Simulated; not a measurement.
# Si_Mg (+2) in a 54-atom cell of MgO (Fm-3m)

One charge state (+2) of a substitutional impurity in MgO (Fm-3m), run in a cell of 54 host atoms with 1 Mg taken out and 1 Si put in.

Program: an electronic-structure code. Level of theory: plane-wave PAW DFT, r2SCAN; relaxation and single points of a defect supercell at fixed charge in a uniform background. Results are calculated unless marked as measured.

## 1. The starting structure

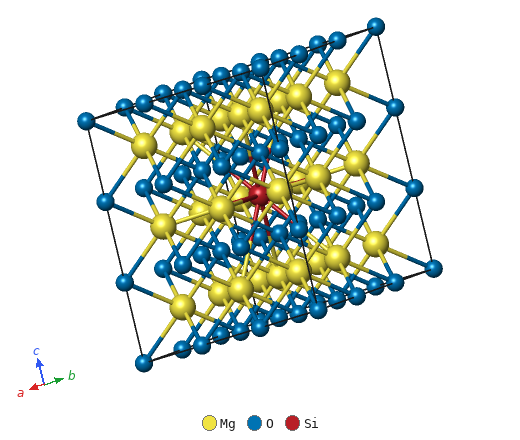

The starting structure, seen slightly off an axis (magnesium yellow, oxygen blue, silicon red). Bonds to atoms that aren't drawn are left out. Some periodic images of atoms are drawn too.

The cell holds 54 atoms: 26 Mg, 27 O and 1 Si. Cell: a = 8.925 Å, b = 8.925 Å, c = 8.925 Å, α = 60.0°, β = 60.0°, γ = 60.0°. It derives from MgO (space group Fm-3m). Nearest the centre at fractional (0.667, 0.667, 0.333): Si51 at 0.00 Å, O28 at 2.10 Å, O44 at 2.10 Å, O32 at 2.10 Å, O34 at 2.10 Å, O46 at 2.10 Å, O50 at 2.10 Å, Mg9 at 2.98 Å. The cell carries charge +2.

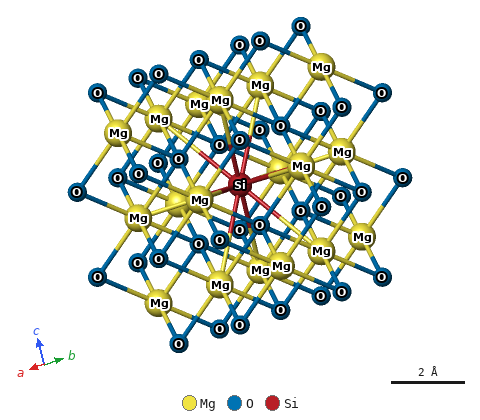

The atoms within 5 Å of the centre.

The host's dielectric constants go in as inputs: 3.24 for the electrons alone, 10.37 with the ions, from a response run on this crystal (DFPT, PBEsol) at that run's own cell.

The cell's shortest repeat is 8.9 Å.

## 2. Geometry, r2SCAN

Each atom starts 0.05 Å or so off its site in a random direction: a symmetric start keeps its symmetry, and would miss off-centre moves and Jahn–Teller distortions. Forces are taken at one point at (¼, ¼, ¼). The cell holds 2 electrons fewer than the neutral one, with a uniform background that keeps it neutral on the whole.

File qp2.relax/input.yaml:

```yaml
crystal:
  lattice:
    - [0.0, 6.31124291, 6.31124291]
    - [6.31124291, 0.0, 6.31124291]
    - [6.31124291, 6.31124291, 0.0]
  atoms:
    - { symbol: Mg, position: [0.0, 0.0, 0.0] }
    - { symbol: O, position: [0.16666667, 0.16666667, 0.16666667] }
    - { symbol: Mg, position: [0.0, 0.0, 0.33333333] }
    - { symbol: O, position: [0.16666667, 0.16666667, 0.5] }
    - { symbol: Mg, position: [0.0, 0.0, 0.66666667] }
    - { symbol: O, position: [0.16666667, 0.16666667, 0.83333333] }
    - { symbol: Mg, position: [0.0, 0.33333333, 0.0] }
    - { symbol: O, position: [0.16666667, 0.5, 0.16666667] }
    - { symbol: Mg, position: [0.0, 0.33333333, 0.33333333] }
    - { symbol: O, position: [0.16666667, 0.5, 0.5] }
    - { symbol: Mg, position: [0.0, 0.33333333, 0.66666667] }
    - { symbol: O, position: [0.16666667, 0.5, 0.83333333] }
    - { symbol: Mg, position: [0.0, 0.66666667, 0.0] }
    - { symbol: O, position: [0.16666667, 0.83333333, 0.16666667] }
    - { symbol: Mg, position: [0.0, 0.66666667, 0.33333333] }
    - { symbol: O, position: [0.16666667, 0.83333333, 0.5] }
    - { symbol: Mg, position: [0.0, 0.66666667, 0.66666667] }
    - { symbol: O, position: [0.16666667, 0.83333333, 0.83333333] }
    - { symbol: Mg, position: [0.33333333, 0.0, 0.0] }
    - { symbol: O, position: [0.5, 0.16666667, 0.16666667] }
    - { symbol: Mg, position: [0.33333333, 0.0, 0.33333333] }
    - { symbol: O, position: [0.5, 0.16666667, 0.5] }
    - { symbol: Mg, position: [0.33333333, 0.0, 0.66666667] }
    - { symbol: O, position: [0.5, 0.16666667, 0.83333333] }
    - { symbol: Mg, position: [0.33333333, 0.33333333, 0.0] }
    - { symbol: O, position: [0.5, 0.5, 0.16666667] }
    - { symbol: Mg, position: [0.33333333, 0.33333333, 0.33333333] }
    - { symbol: O, position: [0.5, 0.5, 0.5] }
    - { symbol: Mg, position: [0.33333333, 0.33333333, 0.66666667] }
    - { symbol: O, position: [0.5, 0.5, 0.83333333] }
    - { symbol: Mg, position: [0.33333333, 0.66666667, 0.0] }
    - { symbol: O, position: [0.5, 0.83333333, 0.16666667] }
    - { symbol: Mg, position: [0.33333333, 0.66666667, 0.33333333] }
    - { symbol: O, position: [0.5, 0.83333333, 0.5] }
    - { symbol: Mg, position: [0.33333333, 0.66666667, 0.66666667] }
    - { symbol: O, position: [0.5, 0.83333333, 0.83333333] }
    - { symbol: Mg, position: [0.66666667, 0.0, 0.0] }
    - { symbol: O, position: [0.83333333, 0.16666667, 0.16666667] }
    - { symbol: Mg, position: [0.66666667, 0.0, 0.33333333] }
    - { symbol: O, position: [0.83333333, 0.16666667, 0.5] }
    - { symbol: Mg, position: [0.66666667, 0.0, 0.66666667] }
    - { symbol: O, position: [0.83333333, 0.16666667, 0.83333333] }
    - { symbol: Mg, position: [0.66666667, 0.33333333, 0.0] }
    - { symbol: O, position: [0.83333333, 0.5, 0.16666667] }
    - { symbol: Mg, position: [0.66666667, 0.33333333, 0.33333333] }
    - { symbol: O, position: [0.83333333, 0.5, 0.5] }
    - { symbol: Mg, position: [0.66666667, 0.33333333, 0.66666667] }
    - { symbol: O, position: [0.83333333, 0.5, 0.83333333] }
    - { symbol: Mg, position: [0.66666667, 0.66666667, 0.0] }
    - { symbol: O, position: [0.83333333, 0.83333333, 0.16666667] }
    - { symbol: Si, position: [0.66666667, 0.66666667, 0.33333333] }
    - { symbol: O, position: [0.83333333, 0.83333333, 0.5] }
    - { symbol: Mg, position: [0.66666667, 0.66666667, 0.66666667] }
    - { symbol: O, position: [0.83333333, 0.83333333, 0.83333333] }
  host:
    repeats: [3, 3, 3]
    atoms:
      - { symbol: Mg, position: [0.0, 0.0, 0.0] }
      - { symbol: O, position: [0.5, 0.5, 0.5] }
total_charge: 2
basis:
  ecutwfc: 500
  xc_grid: 2
hamiltonian:
  xc: r2scan
  pseudopotentials: { kind: paw, paw: { folder: soft_1 } }
kpoints:
  mp_grid: { grid: [1, 1, 1], shift: [0.25, 0.25, 0.25] }
scf:
  occupations: { method: fixed }
  max_iter: 100
output:
  forces: true
  charged_corrections:
    epsilon: 3.24
    static_epsilon: 10.37
    defect_position: [0.666667, 0.666667, 0.333333]
relax:
  f_tol: 0.02
  max_steps: 80
  random_displacement: { amplitude: 0.05, seed: 537 }
checkpoint:
  write: "../qp2.relax.run"
  compress: false
  write_wavefunctions: true
  write_every: 100000
```

Command:

```sh
$ dft run input.yaml --threads 4 --pin off --max-ram 7536MiB --backend cpu --events-out ev --progress --plain --runs-dir out
```

Numbers of over 12 decimals in the logs are rounded to 6 here.

What it wrote:

```text
[... repeated set-up lines and file paths are left out, and long positions are rounded to six places ...]
Engine: dft, aarch64-unknown-linux-gnu
Pseudopotentials: kind: paw
Pseudopotential: Mg, paw, valence charge 10, recommended cutoff 500 eV (meta_gga), soft_1/Mg.paw
Pseudopotential: O, paw, valence charge 6, recommended cutoff 500 eV (meta_gga), soft_1/O.paw
Pseudopotential: Si, paw, valence charge 4, recommended cutoff 500 eV (meta_gga), soft_1/Si.paw
Functional definition: r2SCAN
  parameter k0 = 0.174
  parameter k1 = 0.065
  parameter a1 = 4.9479
  exchange = r2scan_x(k0 = k0, k1 = k1, a1 = a1)
  correlation = r2scan_c
Crystal: 54 atoms, lattice volume = 502.776 Å³
Basis set: ecut = 500 eV, 12675 PW (Γ), exchange–correlation on 144×144×144 points (8 copies of the dense FFT grid, shifted against one another)
Bands: 266, of which v1, the nominal top of the filled ones, is band 212 counted from 1 (211 counted from 0)
Symmetry: 1 space group operations
k-points: 1
Non-local potential: Mg, projectors of the file, l = 0: 3, l = 1: 2, l = 2: 1
Non-local potential: O, projectors of the file, l = 0: 2, l = 1: 2, l = 2: 1
Non-local potential: Si, projectors of the file, l = 0: 2, l = 1: 2, l = 2: 1
PAW form: soft (Blöchl's): semilocal exchange-correlation on the pseudo side does not see the compensation charge
PAW frozen core: Mg, regenerated for the run's functional (the file was generated under x = pbe(κ = 0.804, μ = 0.219515), c = pbe(β = 0.066725))
PAW frozen core: O, regenerated for the run's functional (the file was generated under x = pbe(κ = 0.804, μ = 0.219515), c = pbe(β = 0.066725))
PAW frozen core: Si, regenerated for the run's functional (the file was generated under x = pbe(κ = 0.804, μ = 0.219515), c = pbe(β = 0.066725))
PAW one-centre angular grid: Mg, 302 points (default); XC on 224 Gauss nodes
PAW one-centre angular grid: O, 302 points (default); XC on 160 Gauss nodes
PAW one-centre angular grid: Si, 302 points (default); XC on 160 Gauss nodes
Initial density: superposition of atomic densities (chi_scale 0.1, normalization cell, long waves kept (reshape's long-wave potential 0.19 eV rms))
Initial wavefunctions: pseudopotential atomic-orbital guess
Functional: x = r2scan, c = r2scan; τ floored in thin density (d = 2e-4 eV/Å³)
SCF iter   1: F=—  HF=-66176.829063 eV  |F-HF|=—  |Δ(HF+E_count)|=         —  Δρ=9.36e-2  dr2=3.69e1  dr2_τ=2.03e0  ethr=3.10e-3  ⟨swp⟩=5.0  Hψ=763  notcnv=0  defer=51
preconditioner: auto → Resta (q_TF=auto, 2.652 Å⁻¹)  ε∞=3.0  [insulator: Δε(μ)=4.856 eV  Ē_g=17.063 eV  n_scr=168 (ndim 8)  ℏωp=24.3 eV  f_vac=0.000  ε∞_Penn≈3.0]
SCF iter   2: F=—  HF=-66177.962864 eV  |F-HF|=—  |Δ(HF+E_count)|=    1.13e0  Δρ=4.67e-2  dr2=9.11e0  dr2_τ=3.21e-1  ethr=3.10e-3  ⟨swp⟩=2.0  Hψ=474  notcnv=0  defer=52
SCF iter   3: F=—  HF=-66180.876375 eV  |F-HF|=—  |Δ(HF+E_count)|=    2.91e0  Δρ=1.08e-2  dr2=5.17e-1  dr2_τ=3.56e-2  ethr=2.15e-3  ⟨swp⟩=4.0  Hψ=479  notcnv=0  defer=49
SCF iter   4: F=—  HF=-66181.099546 eV  |F-HF|=—  |Δ(HF+E_count)|=   2.23e-1  Δρ=6.38e-3  dr2=1.37e-1  dr2_τ=2.06e-2  ethr=1.22e-4  ⟨swp⟩=3.0  Hψ=394  notcnv=0  defer=52
SCF iter   5: F=—  HF=-66181.079974 eV  |F-HF|=—  |Δ(HF+E_count)|=   1.96e-2  Δρ=1.10e-3  dr2=3.99e-3  dr2_τ=3.25e-4  ethr=3.23e-5  ⟨swp⟩=3.0  Hψ=329  notcnv=0  defer=52
SCF iter   6: F=—  HF=-66181.083951 eV  |F-HF|=—  |Δ(HF+E_count)|=   3.98e-3  Δρ=3.62e-4  dr2=4.83e-4  dr2_τ=5.95e-5  ethr=9.41e-7  ⟨swp⟩=2.0  Hψ=327  notcnv=0  defer=52
SCF iter   7: F=—  HF=-66181.084047 eV  |F-HF|=—  |Δ(HF+E_count)|=   9.61e-5  Δρ=1.68e-4  dr2=1.07e-4  dr2_τ=1.44e-5  ethr=1.14e-7  ⟨swp⟩=2.0  Hψ=327  notcnv=0  defer=52
SCF iter   8: F=-66181.084045 eV  HF=-66181.084044 eV  |F-HF|=6.40e-7  |Δ(HF+E_count)|=   3.08e-6  Δρ=3.18e-5  dr2=3.44e-6  dr2_τ=2.92e-7  ethr=2.36e-9  ⟨swp⟩=3.0  Hψ=785  notcnv=0
SCF 1 converged in 8 iterations: F = -66181.084045 eV  dr2 = 3.44e-6
  greatest PAW one-centre occupation: 1.000 electrons in one spin orbital (limit 2), on the Mg atom at site 38 (counted from 0), in its partial waves of l = 0
relax step   1: F+E_penalty+E_count = -66181.08404458 eV  Δ(F+E_penalty+E_count) = +0.000e0 eV  max|allowed force component| = 4.306e0 eV/Å  Δτ_max = 0.0000 Å  (8 SCF iters, dr2 threshold 1.00e-5 eV, accepted)
[... the SCF cycles and remarks between the steps are left out from here to the last step ...]
relax step   2: F+E_penalty+E_count = -66184.08804365 eV  Δ(F+E_penalty+E_count) = -3.004e0 eV  max|allowed force component| = 2.578e0 eV/Å  Δτ_max = 0.1444 Å  (6 SCF iters, dr2 threshold 1.00e-4 eV, accepted)
relax step   3: F+E_penalty+E_count = -66185.21572905 eV  Δ(F+E_penalty+E_count) = -1.128e0 eV  max|allowed force component| = 1.500e0 eV/Å  Δτ_max = 0.1411 Å  (6 SCF iters, dr2 threshold 1.00e-4 eV, accepted)
relax step   4: F+E_penalty+E_count = -66185.58187944 eV  Δ(F+E_penalty+E_count) = -3.662e-1 eV  max|allowed force component| = 1.194e-1 eV/Å  Δτ_max = 0.1336 Å  (6 SCF iters, dr2 threshold 1.00e-4 eV, accepted)
relax step   5: F+E_penalty+E_count = -66185.58499657 eV  Δ(F+E_penalty+E_count) = -3.117e-3 eV  max|allowed force component| = 9.065e-3 eV/Å  Δτ_max = 0.0100 Å  (5 SCF iters, dr2 threshold 8.91e-7 eV, accepted)
iter 1 solved again at ethr=8.52e-11 eV; its pass at ethr=3.10e-3 eV (dr2=3.61e-7 eV) is discarded
SCF iter   1: F=—  HF=-66185.584997 eV  |F-HF|=—  |Δ(HF+E_count)|=         —  Δρ=9.46e-6  dr2=3.62e-7  dr2_τ=6.51e-8  ethr=8.52e-11  ⟨swp⟩=1.0  Hψ=643  notcnv=0  defer=46
SCF iter   2: F=-66185.584997 eV  HF=-66185.584997 eV  |F-HF|=1.06e-8  |Δ(HF+E_count)|=   3.41e-8  Δρ=3.34e-6  dr2=5.25e-8  dr2_τ=7.11e-9  ethr=2.36e-11  ⟨swp⟩=2.0  Hψ=811  notcnv=0
SCF 6 converged in 2 iterations: F = -66185.584997 eV  dr2 = 5.25e-8
relax step   6: F+E_penalty+E_count = -66185.58499672 eV  Δ(F+E_penalty+E_count) = -1.496e-7 eV  max|allowed force component| = 9.043e-3 eV/Å  Δτ_max = 0.0000 Å  (2 SCF iters, accepted)
NSCF: frozen V_eff on 1 k-points
the band table was solved once a step of the walk had ended and its energy, with any forces and stress, was formed, with the checks that follow a solve (1119 applications of the Hamiltonian). They found nothing against the state; [...]
iter 1 solved again at ethr=1.24e-11 eV; its pass at ethr=3.10e-3 eV (dr2=5.26e-8 eV) is discarded
SCF iter   1: F=—  HF=-66185.584997 eV  |F-HF|=—  |Δ(HF+E_count)|=         —  Δρ=3.34e-6  dr2=5.25e-8  dr2_τ=7.11e-9  ethr=1.24e-11  ⟨swp⟩=1.0  Hψ=738  notcnv=0
SCF iter   2: F=-66185.584997 eV  HF=-66185.584997 eV  |F-HF|=6.00e-9  |Δ(HF+E_count)|=   1.04e-8  Δρ=2.03e-6  dr2=2.01e-8  dr2_τ=9.51e-10  ethr=1.24e-11  ⟨swp⟩=3.0  Hψ=631  notcnv=0
SCF 7 converged in 2 iterations: F = -66185.584997 eV  dr2 = 2.01e-8
NSCF: frozen V_eff on 1 k-points
the band table was solved once a step of the walk had ended and its energy, with any forces and stress, was formed, with the checks that follow a solve (783 applications of the Hamiltonian). They found nothing against the state; [...]
SCF converged after 2 iterations
Free energy (F): -66185.584997 eV
Harris-Foulkes:  -66185.584997 eV  (|F-HF|=6.00e-9)
Internal energy: -66185.584997 eV  (E = F + TS)
E sigma→0 (E₀):  -66185.584997 eV
Fermi energy:    7.679738 eV
--- Per-component energies (eV) ---
  E_band       = -8107.239220
  E_kinetic    = 6549.627632
  E_local      = -44610.145333  (includes V_loc(G=0)·N_el)
  E_nonlocal   = 6478.686137
  E_hartree    = 14894.783101
  E_xc         = -2672.480590
  E_vxc        = -3825.892347  (∫ρ·V_xc dr)
  E_paw        = -12884.122724  (= ΣΔE_a)
  E_vpaw       = -2732.993820  (= ΣTr[D̂ρ^β])
  E_aug_tail   = 0.007195  (compensation charges beyond the density's cutoff)
  E_vtau       = 243.904497  (kinetic-family band-sum trace: ∫τ·v_τ [+ j·A + Jᵃ·Aᵃ] dr)
  E_ewald      = -33940.320161
  E_core_change = -1.620253  (= ΣΔE_core)
  E_smearing   = -0.000000  (= −TS)
  E_closure    = -0.000000  (closes the sum)
  E_deformation_potential = 36.710368  (in the stress; not in F)
  Σ components = -66185.584997   (vs F -66185.584997, Δ=0.00e0)
--- Forces (eV/Å), atoms counted from 1 ---
  atom   1  Mg     0.00205238    -0.00173827    -0.00093890
  atom   2  O     -0.00016351    -0.00177663    -0.00038512
  [... 25 atoms left out ...]
  atom  28  O      0.00096471     0.00007367    -0.00278512
  [... 3 atoms left out ...]
  atom  32  O     -0.00247666     0.00481976    -0.00396083
  [... 1 atom left out ...]
  atom  34  O      0.00162009     0.00160922    -0.00007058
  atom  35  Mg     0.00586124    -0.00021432     0.00314173
  [... 8 atoms left out ...]
  atom  44  O      0.00054037    -0.00121587    -0.00108651
  [... 1 atom left out ...]
  atom  46  O      0.00111553    -0.00629130     0.00331182
  atom  47  Mg    -0.00156970     0.00903545     0.00780407
  [... 2 atoms left out ...]
  atom  50  O     -0.00070275     0.00305556     0.00083453
  atom  51  Si    -0.00114152     0.00169728     0.00345092
  [... 1 atom left out ...]
  atom  53  Mg     0.00031398     0.00359352    -0.00042478
  [... 1 atom left out ...]
  max |Σ_I F_I| component: 9.04e-3 eV/Å
--- Charged-cell corrections in eV (Makov–Payne, q = +2.000 e, ε = 10.370) ---
  F (periodic)     = -66185.584997  (uncorrected; the corrections below are reported, never added to it)
  E_corr1          = +1.008752  (monopole, q²α_M/2εL)
  F Makov-Payne    = -66184.576245  (F + E_corr1; no measured alignment; for a localised charge, not one spread in a band: unchecked)
  no potential alignment in this run, which stands beside a crystal: run the host's input off dft write-host-input, and read the two finished runs by dft place-levels (neither reads a slab, a wire or a sheet, whose cell leaves a vacuum)
--- Band table (eV) ---
  k-point 0: bands = ["-67.3681", "-67.3649", "-67.3645", "-67.3639", [... 258 left out ...] "21.3076", "21.3192", "21.3199", "21.5270"]
--- Relaxed structure (6 steps of the walk, 6 accepted, 0 SCFs on fresh bases) ---
  F+E_penalty+E_count = -66185.58499672 eV   max|allowed force component| = 9.043e-3 eV/Å
  atoms:
    - { symbol: Mg, position: [0.003565, 0.003709, -0.003504] }
    - { symbol: O, position: [0.166771, 0.166969, 0.165281] }
    [... 25 atoms left out ...]
    - { symbol: O, position: [0.519814, 0.520044, 0.480295] }
    [... 3 atoms left out ...]
    - { symbol: O, position: [0.519734, 0.814170, 0.186214] }
    [... 1 atom left out ...]
    - { symbol: O, position: [0.519658, 0.813896, 0.480190] }
    - { symbol: Mg, position: [0.331320, 0.666882, 0.668680] }
    [... 8 atoms left out ...]
    - { symbol: O, position: [0.813834, 0.520042, 0.186302] }
    [... 1 atom left out ...]
    - { symbol: O, position: [0.813742, 0.519772, 0.480298] }
    - { symbol: Mg, position: [0.666621, 0.331527, 0.668715] }
    [... 2 atoms left out ...]
    - { symbol: O, position: [0.813666, 0.813913, 0.186180] }
    - { symbol: Si, position: [0.666745, 0.666971, 0.333243] }
    [... 1 atom left out ...]
    - { symbol: Mg, position: [0.666794, 0.666998, 0.668652] }
    [... 1 atom left out ...]
```

Elapsed: 69 s, on 4 threads of Arm Neoverse V1, shared host; peak memory 1.5 GiB; 4.4 min of CPU time.

The steps of the relaxation:

| step | energy less that of the first step (eV) | largest force component (eV/Å) |
| --- | --- | --- |
| 1 | 0.0000 | 4.3058 |
| 2 | -3.0040 | 2.5783 |
| 3 | -4.1317 | 1.5003 |
| 4 | -4.4978 | 0.1194 |
| 5 | -4.5010 | 0.0091 |
| 6 | -4.5010 | 0.0090 |

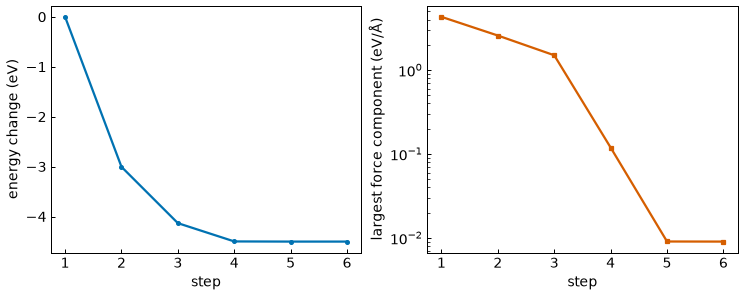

Energy and largest force along the relaxation.

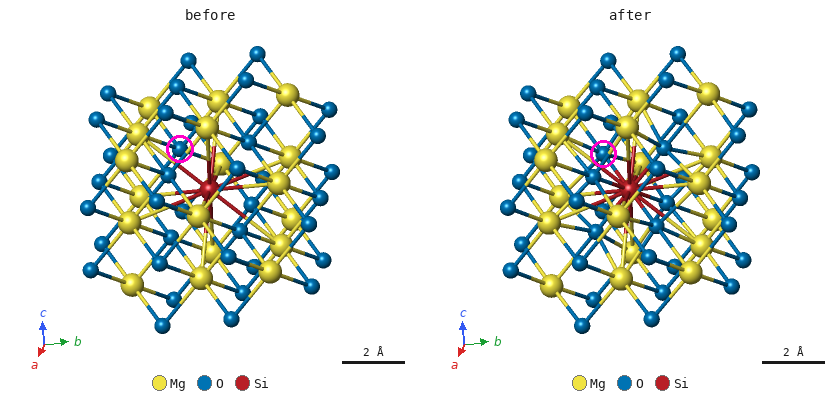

Before and after: the atoms that start within 5 Å of the centre. O28, which moves most, is ringed if it is among them.

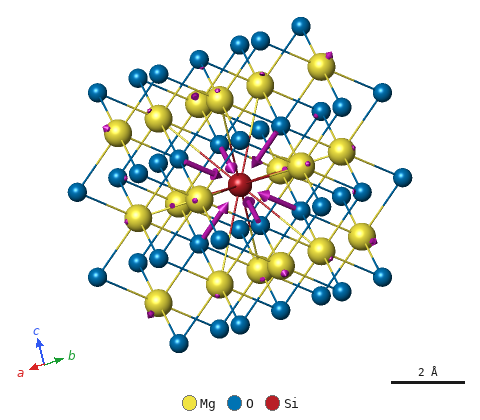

Displacements in the relaxation from the typed sites near the centre, exaggerated, the mean shift taken out; the longest in the cell stands for 0.25 Å.

The atoms that moved most (Å, from the sites as typed, ahead of the random displacement, the mean shift of all atoms taken out):

| atom | dx | dy | dz | length |
| --- | --- | --- | --- | --- |
| O28 | 0.001 | 0.001 | 0.249 | 0.249 |
| O44 | 0.249 | 0.001 | 0.001 | 0.249 |
| O34 | -0.249 | -0.001 | -0.001 | 0.249 |
| O50 | -0.001 | -0.001 | -0.249 | 0.249 |
| O46 | -0.001 | -0.248 | -0.001 | 0.248 |
| O32 | 0.001 | 0.248 | 0.001 | 0.248 |
| Mg29 | 0.000 | 0.000 | -0.045 | 0.045 |
| Mg7 | -0.044 | 0.000 | 0.000 | 0.044 |

The largest force component ends at 0.0090 eV/Å, within the tolerance of 0.02 eV/Å. The energy fell by 4.50 eV, counted from the randomly displaced start.

Neighbours of Si51 at the end:

| atom | distance (Å) |
| --- | --- |
| O28 | 1.855 |
| O50 | 1.855 |
| O44 | 1.855 |
| O34 | 1.855 |
| O32 | 1.856 |
| O46 | 1.856 |
| Mg37 | 2.994 |
| Mg9 | 2.994 |
| Mg21 | 2.994 |
| Mg35 | 2.994 |
| Mg13 | 2.994 |
| Mg45 | 2.994 |
| Mg33 | 2.994 |
| Mg53 | 2.994 |
| Mg47 | 2.994 |
| Mg39 | 2.994 |

(Continued in part 2 of 2.)

[Logs are printed without paths, hosts, clocks, repeated set-up lines and the standing remarks that a program may print on its own settings, such as how far it seeks lower states.]

[Hosts, paths, dates, database ids (printed as entryN), source tags and the programs' standing remarks are cut or masked in the printed files.]

[A defect's name tells the site on which it was built; relaxed atoms can leave that site.]

[For some hosts the program warned that the k-mesh of the response run may be too coarse for force constants and the static dielectric constant; such warnings are not shown here.]
